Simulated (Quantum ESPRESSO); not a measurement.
# The band structure of AlN

AlN (space group P6₃mc, No. 186); a = 3.113 Å and c = 4.981 Å. The plot shows bands computed with PBE in Quantum ESPRESSO (a plane-wave cutoff of 980 eV). Dots are the computed points. Zero is the top of the valence band.

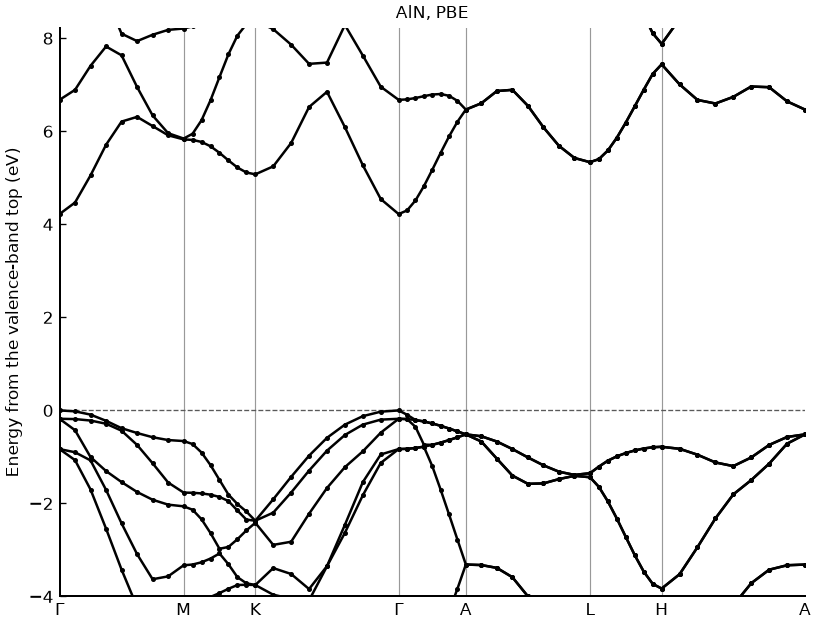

Both band edges lie at Γ on this path. The smallest gap on the path, 4.22 eV, is a vertical one to within 0.01 eV. PBE as a rule gives too small a gap, so the measured one is probably larger.

```
point  highest filled (eV)  lowest empty (eV)  difference (eV)
    Γ                 0.00               4.22             4.22
    M                −0.66               5.83             6.48
    K                −2.37               5.07             7.45
    A                −0.51               6.47             6.98
    L                −1.35               5.34             6.69
    H                −0.78               7.44             8.22
```

Measured cost of this study's runs, whether or not they are used above (Quantum ESPRESSO's pw.x, PBE, AlN, 4 atoms, cutoff 72 Ry), all on 4 MPI ranks of Arm Neoverse V1, shared host:

| run | k-mesh | wall time |
| --- | --- | --- |
| SCF | 6×6×4 | 6 s |
| bands at fixed density | – | 4.8 s |

Each time is that of one step. Some steps read the files of earlier runs, which need not all be listed here.

[This study's Quantum ESPRESSO runs used version 7.5.]
